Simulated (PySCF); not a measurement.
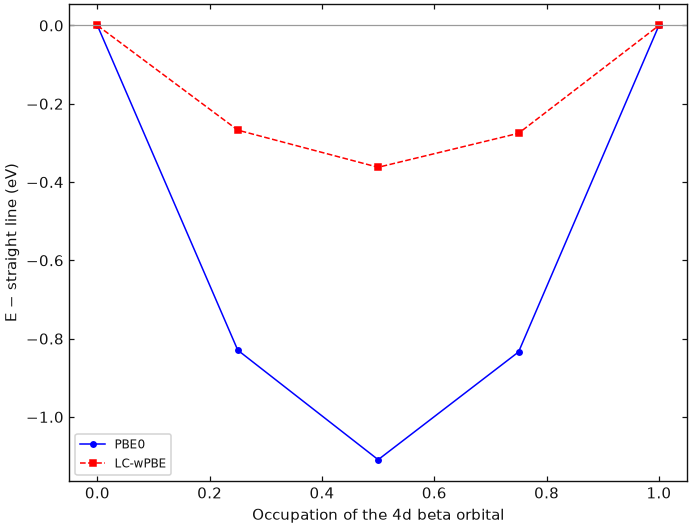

One 4d beta orbital of Pd²⁺ ([Kr] 4d⁸) is emptied in steps. The plot gives the energy less the straight line between the integer ends. PySCF, jorge-DZP-DKH, spin-free X2C-1e, unrestricted single determinants, no spin-orbit coupling.

**What do the curves say about each method?**

PBE0: convex (delocalisation error), largest departure −1.1 eV, removal energy 31.44 eV; LC-wPBE: convex (delocalisation error), largest departure −0.36 eV, removal energy 31.32 eV. The NIST semi-empirical removal energy is 32.93 eV. The exact energy is a straight line between whole electron numbers.

Time and hardware: of two timed runs behind this, the shorter took 4.9 s of wall time and the longer 7 s, on one thread of Arm Neoverse V1. The hosts were shared with other jobs.
